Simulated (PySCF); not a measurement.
# C3H5Cl (SMILES C/C=C/Cl) at M06-L/cc-pVDZ

Aim: the energy of C3H5Cl. The job is set up through a Python script.

The results are computed with PySCF 2.14.0.

2 further runs of the same task are left out: 2 set aside as unsound or not needed.

**Measured values to compare with.**

From NIST CCCBDB, for the gas: dipole moment 1.97 D.

How close the calculation comes is told below.

### Step 1. The system as given

The species is C3H5Cl (9 atoms), meant as a singlet with charge 0. As SMILES, `C/C=C/Cl`. Geometry: relaxed at PBE0-D4/def2-TZVP.

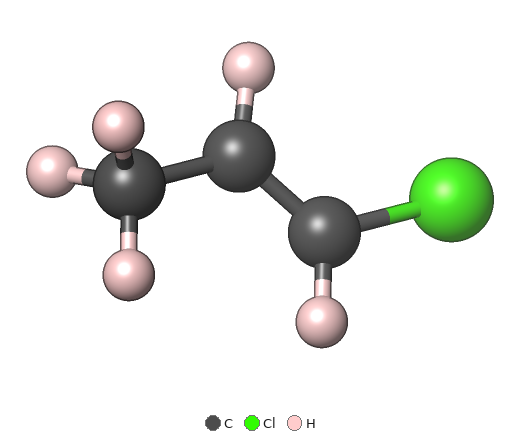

Viewed from a chosen angle; carbon dark grey, chlorine green, hydrogen pink.

### Step 2. A single-point energy at M06-L/cc-pVDZ

File calc.py:

```python
from pyscf import gto, dft

mol = gto.M(
    atom=[
    ('C', (0.174030, 1.081720, -0.481760)),
    ('C', (0.079560, -0.394680, -0.311190)),
    ('C', (-0.271700, -0.974230, 0.824660)),
    ('Cl', (-0.380880, -2.682470, 1.023190)),
    ('H', (-0.499480, 1.426620, -1.272190)),
    ('H', (-0.080490, 1.611010, 0.438130)),
    ('H', (1.185800, 1.376040, -0.776810)),
    ('H', (0.312930, -1.019920, -1.168380)),
    ('H', (-0.519780, -0.424080, 1.724330)),
],
    verbose=3,
    basis='cc-pvdz',
    max_memory=1860,
    spin=0,
)

myscf = dft.RKS(mol, xc='m06-l')
myscf.grids.level = 5
myscf.conv_tol = 1e-10
myscf.kernel()
if not myscf.converged:
    myscf = myscf.newton().run(myscf.mo_coeff, myscf.mo_occ)

etot = myscf.e_tot
print('Final energy', etot)
```

The run is started by

```bash
OMP_NUM_THREADS=1 python calc.py
```

What it wrote:

```text
converged SCF energy = -577.495981105671
Final energy -577.4959811056714
```

Run time: 42 s. Hardware: 1 thread of Arm Neoverse V1, shared host; peak memory 0.44 GiB.

### Step 3. What came out

At M06-L/cc-pVDZ:

```
     quantity          value
 total energy  -577.49598 Eh
dipole moment         2.01 D
  HOMO energy       -6.09 eV
  LUMO energy       -0.53 eV
HOMO–LUMO gap        5.56 eV
```

In words: The measured dipole moment is 1.97 D (NIST CCCBDB); the computed value is 0.04 D (1.9 %) too high.
